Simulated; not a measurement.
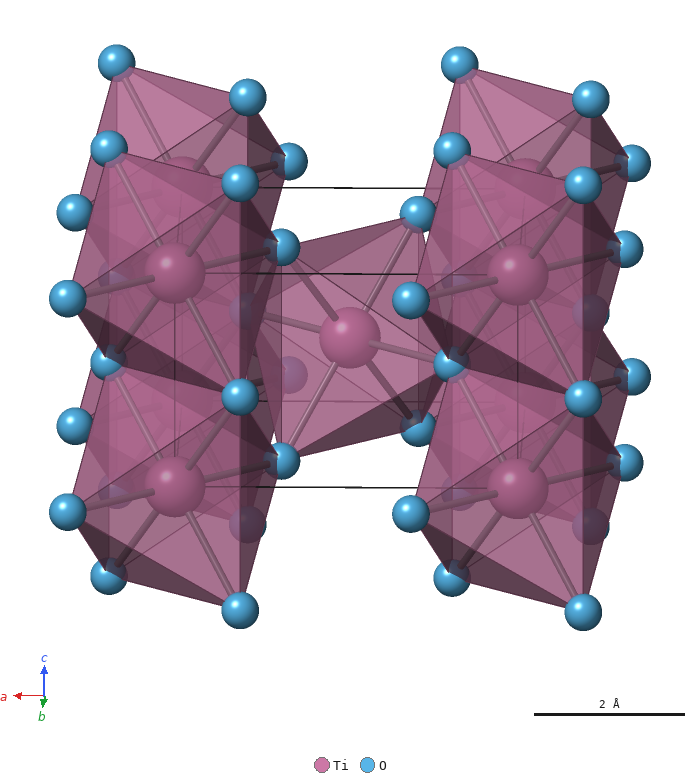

The input geometry (polyhedral view of the cell of the calculation, seen at an oblique angle; polyhedra are completed across the faces of the cell).

# TiO2: single-point calculation

TiO2 (P4₂/mnm, 6 atoms in the cell), computed with DFT, r2SCAN, PAW with the program's default frozen-core files, scalar-relativistic; levels and slopes on a fine mesh, no spin polarisation.

The structure derives from an entry of the Crystallography Open Database.

The input
```yaml
crystal:
  lattice:
    - [4.5969450691, 0.0, 0.0]
    - [0.0, 4.5969450691, 0.0]
    - [0.0, 0.0, 2.9535431405]
  atoms:
    - { symbol: Ti, position: [0.0, 0.0, 0.0] }
    - { symbol: Ti, position: [0.5, 0.5, 0.5] }
    - { symbol: O, position: [0.304631443175, 0.304631443175, 0.0] }
    - { symbol: O, position: [0.195368556825, 0.804631443175, 0.5] }
    - { symbol: O, position: [0.695368556825, 0.695368556825, 0.0] }
    - { symbol: O, position: [0.804631443175, 0.195368556825, 0.5] }
kpoints:
  mp_grid: { grid: [4, 4, 6] }
scf:
  occupations: { method: fixed }
hamiltonian:
  xc: r2scan
  pseudopotentials: { kind: paw }
output:
  forces: true
  stress: true
  eigenvalues: true
  eigenstates:
    nscf_kmesh: { grid: [6, 6, 10] }
    de_dk: true
    e_range: [-9, 12.22051858392]
checkpoint:
  write: ck
  write_wavefunctions: false
```

Run on 1 thread of Arm Neoverse V1, 24 GiB of memory available, shared host.

Launched with:
```bash
dft run input.yaml --threads 1 --pin off --max-ram 3072MiB --backend cpu --events-out ev --progress --plain --runs-dir out
```

Log
```
Engine: dft, aarch64-unknown-linux-gnu
Pseudopotentials: kind: paw
Pseudopotential: Ti, paw, valence charge 12, recommended cutoff 500 eV (meta_gga), Ti.paw
Pseudopotential: O, paw, valence charge 6, recommended cutoff 500 eV (meta_gga), O.paw
Functional definition: r2SCAN
  parameter k0 = 0.174
  parameter k1 = 0.065
  parameter a1 = 4.9479
  exchange = r2scan_x(k0 = k0, k1 = k1, a1 = a1)
  correlation = r2scan_c
Crystal: 6 atoms, lattice volume = 62.414 Å³
Basis set: ecut = 500 eV, 1559 PW (Γ), exchange–correlation on 144×144×96 points (64 copies of the dense FFT grid, shifted against one another)
Bands: 30, of which v1, the nominal top of the filled ones, is band 24 counted from 1 (23 counted from 0)
Symmetry: 16 space group operations
Space group: P42/mnm (ITA 136), of the structure as read, at distance tolerance 4.0e-5 Å
k-points: 24 of 96
Non-local potential: Ti, projectors of the file, l = 0: 3, l = 1: 2, l = 2: 3, l = 3: 1
Non-local potential: O, projectors of the file, l = 0: 2, l = 1: 2, l = 2: 1
PAW form: soft (Blöchl's): semilocal exchange-correlation on the pseudo side does not see the compensation charge
PAW frozen core: Ti, regenerated for the run's functional (the file was generated under x = pbe(κ = 0.804, μ = 0.2195149727645171), c = pbe(β = 0.06672455060314922))
PAW frozen core: O, regenerated for the run's functional (the file was generated under x = pbe(κ = 0.804, μ = 0.2195149727645171), c = pbe(β = 0.06672455060314922))
PAW one-centre angular grid: Ti, 590 points (default); XC on 160 Gauss nodes
PAW one-centre angular grid: O, 302 points (default); XC on 160 Gauss nodes
Initial density: superposition of atomic densities (neutral atoms: chi_scale 0, normalization atom), corrected by the library's trained network
Initial wavefunctions: pseudopotential atomic-orbital guess
Functional: x = r2scan, c = r2scan; τ floored in thin density (d = 2e-4 eV/Å³)
SCF iter   1: F=—  HF=-7292.561842 eV  |F-HF|=—  |Δ(HF+E_count)|=         —  Δρ=2.75e-2  dr2=5.51e-1  dr2_τ=3.86e-1  ethr=1.77e-3  ⟨swp⟩=3.8  Hψ=2683  notcnv=0  defer=60
preconditioner: auto → Resta (q_TF=auto, 2.611 Å⁻¹)  ε∞=7.3  [insulator: Δε(μ)=2.735 eV  Ē_g=10.563 eV  n_scr=18 (ndim 8)  ℏωp=26.6 eV  f_vac=0.017  ε∞_Penn≈7.3]
SCF iter   2: F=—  HF=-7292.582825 eV  |F-HF|=—  |Δ(HF+E_count)|=   2.10e-2  Δρ=1.22e-2  dr2=4.46e-2  dr2_τ=2.82e-2  ethr=1.15e-3  ⟨swp⟩=3.0  Hψ=1580  notcnv=0  defer=37
SCF iter   3: F=—  HF=-7292.577351 eV  |F-HF|=—  |Δ(HF+E_count)|=   5.47e-3  Δρ=4.04e-3  dr2=6.08e-3  dr2_τ=5.39e-4  ethr=9.29e-5  ⟨swp⟩=2.0  Hψ=1123  notcnv=0  defer=88
SCF iter   4: F=—  HF=-7292.577146 eV  |F-HF|=—  |Δ(HF+E_count)|=   2.05e-4  Δρ=1.16e-3  dr2=4.19e-4  dr2_τ=1.06e-4  ethr=1.27e-5  ⟨swp⟩=2.0  Hψ=1012  notcnv=0  defer=96
SCF iter   5: F=—  HF=-7292.577218 eV  |F-HF|=—  |Δ(HF+E_count)|=   7.18e-5  Δρ=1.83e-4  dr2=2.33e-5  dr2_τ=1.49e-6  ethr=8.73e-7  ⟨swp⟩=2.1  Hψ=1049  notcnv=0  defer=96
SCF iter   6: F=—  HF=-7292.577223 eV  |F-HF|=—  |Δ(HF+E_count)|=   5.06e-6  Δρ=5.06e-5  dr2=2.18e-6  dr2_τ=1.10e-7  ethr=4.86e-8  ⟨swp⟩=2.0  Hψ=1259  notcnv=0  defer=37
SCF iter   7: F=—  HF=-7292.577221 eV  |F-HF|=—  |Δ(HF+E_count)|=   2.36e-6  Δρ=2.15e-5  dr2=3.38e-7  dr2_τ=1.66e-8  ethr=4.54e-9  ⟨swp⟩=2.4  Hψ=1129  notcnv=0  defer=37
SCF iter   8: F=—  HF=-7292.577221 eV  |F-HF|=—  |Δ(HF+E_count)|=   2.94e-8  Δρ=2.70e-6  dr2=5.15e-9  dr2_τ=9.20e-11  ethr=7.05e-10  ⟨swp⟩=2.0  Hψ=897  notcnv=0  defer=37
SCF iter   9: F=—  HF=-7292.577221 eV  |F-HF|=—  |Δ(HF+E_count)|=  3.64e-12  Δρ=2.59e-7  dr2=4.29e-11  dr2_τ=4.85e-12  ethr=1.07e-11  ⟨swp⟩=2.2  Hψ=1078  notcnv=0  defer=37
SCF iter  10: F=-7292.577221 eV  HF=-7292.577221 eV  |F-HF|=1.82e-12  |Δ(HF+E_count)|=  4.00e-11  Δρ=4.63e-8  dr2=1.10e-12  dr2_τ=9.42e-14  ethr=1.00e-12  ⟨swp⟩=10.2  Hψ=3565  notcnv=0
SCF 1 converged in 10 iterations: F = -7292.577221 eV  dr2 = 1.10e-12
  greatest PAW one-centre occupation: 1.000 electrons in one spin orbital (limit 2), on the Ti atom at site 1 (counted from 0), in its partial waves of l = 0
```

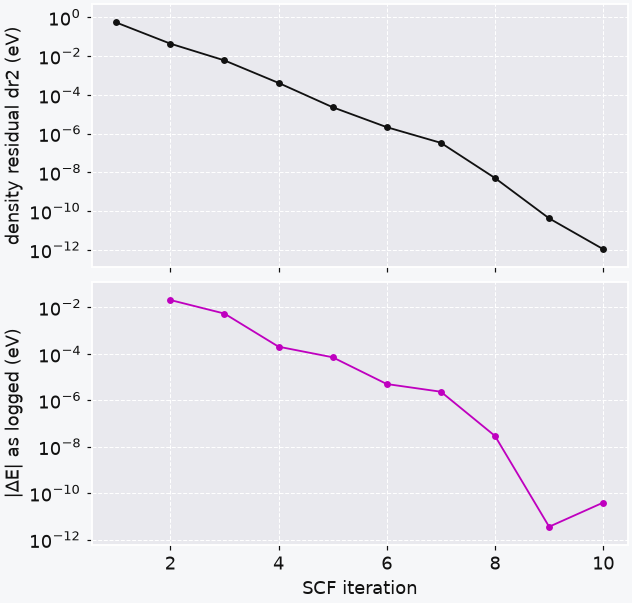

Convergence of the self-consistent field: density residual dr2 and size of the energy change against the SCF iteration. The residual falls at every step.

```
NSCF: frozen V_eff on 60 k-points
SCF converged after 10 iterations
Free energy (F): -7292.577221 eV
Harris-Foulkes:  -7292.577221 eV  (|F-HF|=1.82e-12)
Internal energy: -7292.577221 eV  (E = F + TS)
E sigma→0 (E₀):  -7292.577221 eV
Fermi energy:    8.807151 eV
--- Per-component energies (eV) ---
  E_band       = -440.853939
  E_kinetic    = 1251.136209
  E_local      = -3079.183947  (includes V_loc(G=0)·N_el)
  E_nonlocal   = 191.762749
  E_hartree    = 1170.452628
  E_xc         = -482.936873
  E_vxc        = -693.268417  (∫ρ·V_xc dr)
  E_paw        = -2747.305918  (= ΣΔE_a)
  E_vpaw       = -497.805324  (= ΣTr[D̂ρ^β])
  E_aug_tail   = 0.004761  (compensation charges beyond the density's cutoff)
  E_vtau       = 45.594784  (kinetic-family band-sum trace: ∫τ·v_τ [+ j·A + Jᵃ·Aᵃ] dr)
  E_ewald      = -3595.872151
  E_core_change = -0.634678  (= ΣΔE_core)
  E_smearing   = -0.000000  (= −TS)
  E_closure    = -0.000000  (closes the sum)
  Σ components = -7292.577221   (vs F -7292.577221, Δ=0.00e0)
--- Forces (eV/Å), atoms counted from 1 ---
  atom   1  Ti     0.00000000    -0.00000000     0.00000000
  atom   2  Ti     0.00000000     0.00000000     0.00000000
  atom   3  O     -0.00169533    -0.00169533     0.00000000
  atom   4  O      0.00169533    -0.00169533     0.00000000
  atom   5  O      0.00169533     0.00169533     0.00000000
  atom   6  O     -0.00169533     0.00169533     0.00000000
  max |Σ_I F_I| component: 3.90e-18 eV/Å
--- Stress (GPa, compression-positive) ---
       -0.014332       0.000000       0.000000
        0.000000      -0.014332       0.000000
        0.000000       0.000000       0.037131
  P = ⅓ Tr σ = 0.0028 GPa (0.028 kbar)
--- Band table (eV; the first three rows and the last of 24) ---
  k-point 0: bands = ["-50.3514", "-50.3340", "-25.6040", "-25.6040", "-25.4260", "-25.4260", "-25.3784", "-25.3428", "-10.4401", "-9.2909", "-8.5323", "-8.5323", "2.9384", "3.3150", "3.8054", "4.8578", "4.8578", "6.1741", "6.1741", "6.7520", "8.0622", "8.3292", "8.3292", "8.8072", "11.0271", "11.3500", "11.5687", "11.6669", "11.6669", "13.5275"]
  k-point 1: bands = ["-50.3400", "-50.3249", "-25.5718", "-25.5718", "-25.4952", "-25.4660", "-25.4211", "-25.4211", "-10.1564", "-9.1332", "-8.6682", "-8.6682", "3.3307", "3.6085", "4.1309", "4.6300", "4.6300", "6.0024", "6.6582", "6.6582", "7.0720", "7.8162", "7.8162", "8.6351", "11.4244", "11.5629", "11.5983", "11.9846", "11.9846", "13.5227"]
  k-point 2: bands = ["-50.3162", "-50.3075", "-25.7209", "-25.7057", "-25.5011", "-25.5011", "-25.4169", "-25.4169", "-9.5110", "-8.9380", "-8.9380", "-8.8831", "4.1294", "4.1564", "4.6854", "4.6854", "4.9422", "5.0585", "5.6519", "6.7252", "6.7252", "7.1834", "7.1834", "7.8101", "11.5016", "11.9021", "12.3380", "12.5662", "12.5662", "12.9062"]
  k-point 23: bands = ["-50.3014", "-50.3014", "-25.8255", "-25.8255", "-25.4534", "-25.4534", "-25.4303", "-25.4303", "-9.1611", "-9.1611", "-8.8586", "-8.8586", "4.0054", "4.0054", "4.1415", "4.1415", "5.1638", "5.1638", "5.9738", "5.9738", "7.4946", "7.4946", "8.1011", "8.1011", "11.7493", "11.7493", "12.3809", "12.3809", "12.4172", "12.4172"]
--- Fermi surface from the table of eigenstates not read: on its mesh, or on one of the eight of every second point, the electrons fill whole bands (an insulator's do; a metal wants a denser output.eigenstates.nscf_kmesh) ---
```

Summary

| quantity | value |
| --- | --- |
| outcome | converged |
| space group (tolerance 0.01 Å) | P4₂/mnm (136) |
| electrons treated | 48 |
| free energy | −7292.5772 eV |
| Fermi energy | 8.807 eV |
| gap on the k-point mesh | 2.22 eV |
| pressure | 0.00 GPa |
| largest force (length of the vector) | 0.002 eV/Å |
| wall time | 18 s |
| peak memory | 0.48 GiB |
